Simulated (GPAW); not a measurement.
# Local fields in the response of AlN

AlN, hexagonal, space group P6₃mc (No. 186); a = 3.113 Å and c = 4.981 Å. GPAW computed the response with PBE, with local fields in the random-phase approximation (RPA), on a mesh of 12 × 12 × 7 k-points, with Lorentzian lines of 0.24 eV full width, widened afterwards by a Gaussian of 0.47 eV to dampen the ripples of the k-mesh. The field points across the optic axis.

An outer field makes the electrons answer unevenly within the cell, and that unevenness acts back on them. Leaving it out gives the dashed curve.

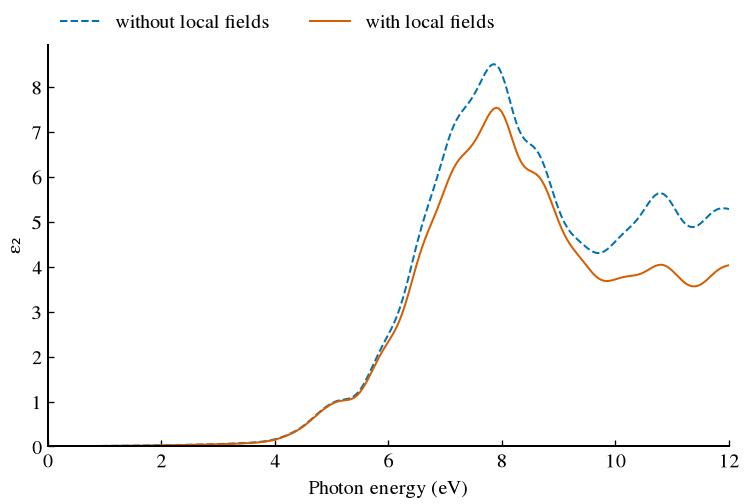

Local fields take the electrons' dielectric constant ε∞ from 4.56 to 4.24, a change of −7.1 %. Over the range shown they shrink the area under ε₂ by 15 %. The tallest peak of ε₂ stays near 7.9 eV while its height goes from 8.51 to 7.54.

Small bumps, above all near the onset, can be left over from the k-mesh. Excitons are missing, so measured absorption is stronger near its onset. The gap of PBE is as a rule too small: direct transitions that show just above it here may need more energy in the real crystal.

Wall times in the study that this comes from, which may hold more runs than are used here (GPAW, PBE, AlN, 4 atoms, cutoff 550 eV), all on 1 thread of Arm Neoverse V1, shared host:

| run | k-mesh | local-field cutoff | wall time |
| --- | --- | --- | --- |
| SCF | 9×9×5 | – | 16 s |
| states at fixed density | 12×12×7 | – | 2.2 min |
| dielectric function | 12×12×7 | 70 eV | 14 s |

Each time is that of one step. Some steps read the files of earlier runs, which need not all be listed here.
